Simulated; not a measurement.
## BNH₂F₂: single-point calculation

System: BNH₂F₂.
Method: RKS B97M-V/def2-TZVPP.

The geometry comes from this level: PBE0-D4/def2-TZVP.

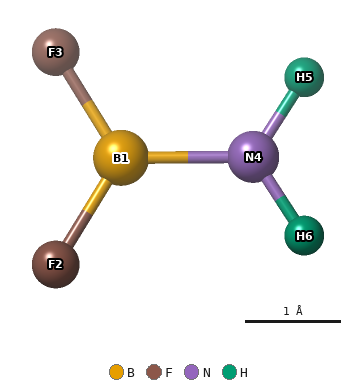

The structure (ball-and-stick view, seen at a tilt; atoms are numbered from 1 in the order of the input).

Input file:
```yaml
crystal:
  periodic: [false, false, false]
  atoms:
    - {symbol: B, position_ang: [-1.455132, 0.076055, -0.714767]}
    - {symbol: F, position_ang: [-0.851200, -0.630352, -1.665522]}
    - {symbol: F, position_ang: [-1.849187, -0.571538, 0.377489]}
    - {symbol: N, position_ang: [-1.667521, 1.444410, -0.857914]}
    - {symbol: H, position_ang: [-2.118677, 1.995196, -0.150835]}
    - {symbol: H, position_ang: [-1.375144, 1.951347, -1.673021]}
basis:
  gaussian: {orbitals: def2-TZVPP}
hamiltonian: {xc: {name: B97M-V}}
```

Machine: 8 threads of Intel Xeon, 31 GiB of memory available, shared host.

Launch command:
```bash
dft run in.yaml --threads 8 --pin off --events-out ev --progress --plain --max-ram 19148MiB
```

Log:
```
Functional definition: B97M-V
  name "B97M-V"
  cite "Mardirossian & Head-Gordon, J. Chem. Phys. 142, 074111 (2015) doi:10.1063/1.4907719"
  cite "Becke, J. Chem. Phys. 107, 8554 (1997) doi:10.1063/1.475007"
  cite "Vydrov & Van Voorhis, J. Chem. Phys. 133, 244103 (2010) doi:10.1063/1.3521275"
  # Of w^i u^j: cxij and so on, Table III.
  parameter cx00 = 1.000
  parameter cx01 = 1.308
  parameter cx02 = 1.901
  parameter cx10 = 0.416
  parameter cx11 = 3.070
  parameter css00 = 1.000
  parameter css02 = -1.855
  parameter css10 = -5.668
  parameter css32 = -20.497
  parameter css42 = -20.364
  parameter cos00 = 1.000
  parameter cos01 = 1.573
  parameter cos03 = -6.298
  parameter cos10 = 2.535
  parameter cos32 = -6.427
  parameter b = 6.0
  parameter c = 0.01
  gx(w, u) = cx00 + cx01*u + cx02*u^2 + (cx10 + cx11*u)*w
  gss(w, u) = css00 + css02*u^2 + css10*w + (css32*w^3 + css42*w^4)*u^2
  gos(w, u) = cos00 + cos01*u + cos03*u^3 + cos10*w + cos32*w^3*u^2
  exchange = spin_sum(e_x_unif_s*gx(b97_w, b97_u_x))
  correlation = spin_sum(e_c_pw_mod_same_spin*gss(b97_w, b97_u_same))
      + integral(e_c_pw_mod_opposite_spin*gos(b97_w_opposite, b97_u_opposite)) + vv10(b, c)
754 factors; their error is unknown
mean field evaluation 1: about -7631.2654 eV, gradient 6.7e1 eV
mean field evaluation 2: about -7622.4939 eV, gradient 9.0e1 eV
mean field evaluation 4: about -7638.7624 eV, gradient 5.5e0 eV
mean field evaluation 8: about -7638.8135 eV, gradient 2.1e-2 eV
mean field -7638.80767363 eV, -280.7210042361 hartree, gradient 7.5e-5 eV, S^2 0.000000; 0 other end points of the search recorded, 0 dependent functions left out
reference -7638.80772563 eV, -280.7210061469 hartree; 16, 16 occupied and 136, 136 virtual orbitals, 754 factors
Total energy: -7638.80772563 eV, -280.7210061469 hartree
```

Summary:

- outcome: converged
- total energy: −7638.8077 eV
- SCF solution under orbital rotations: stable
- wall time: 0.85 s (CPU time 5.1 s)
- peak memory: 0.5 GiB
